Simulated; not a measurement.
# BeS: phonon dispersion

BeS in the cubic space group F4̄3m, with a = 4.796 Å. The plot shows phonons computed with LDA from force constants that density-functional perturbation theory gave on 4 × 4 × 4 wavevectors (a plane-wave cutoff of 420 eV and 8 × 8 × 8 k-points), at the computed lattice constants.

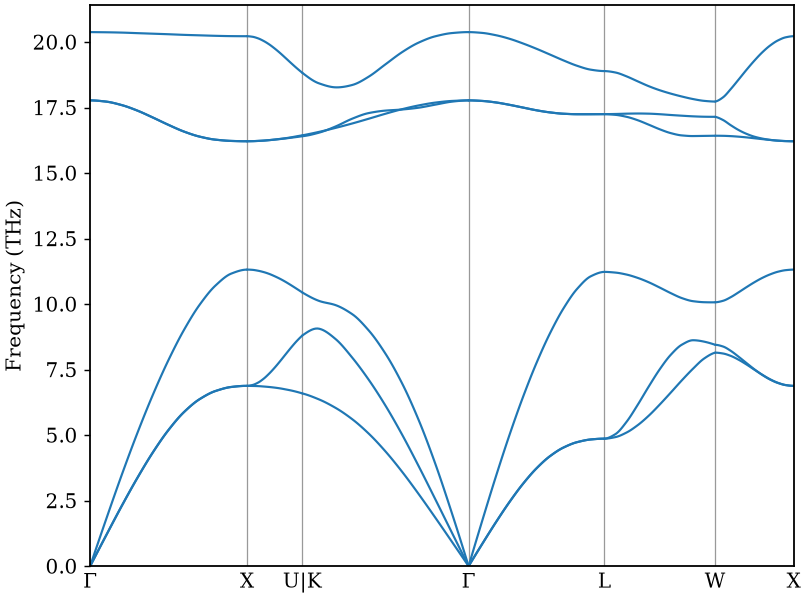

Between 11.32 and 16.22 THz there are no modes; this gap parts the acoustic from the optical branches on these lines. The slopes of the acoustic branches next to Γ give speeds of sound towards X of 5.5 km/s for the two transverse waves and 8.4 km/s for the longitudinal one. The zero-point energy comes to 77 meV per atom. The LO–TO splitting is included. It puts the highest mode at Γ, approached from X, at 20.38 THz; without it all modes there would lie at 17.77 THz or below.

| point | frequencies (THz) |
| --- | --- |
| Γ | 0.00 (3×), 17.77 (2×), 20.38 |
| X | 6.88 (2×), 11.32, 16.22 (2×), 20.22 |
| U, K | 6.59, 8.80, 10.44, 16.41, 16.44, 18.83 |
| L | 4.87 (2×), 11.23, 17.25 (2×), 18.89 |
| W | 8.15, 8.45, 10.07, 16.43, 17.15, 17.73 |

Measured cost: 17 s on 4 threads of Arm Neoverse V2, shared host (DFPT phonons, LDA, BeS, 2 atoms, k-mesh 8×8×8, cutoff 420 eV, q-mesh 4×4×4).
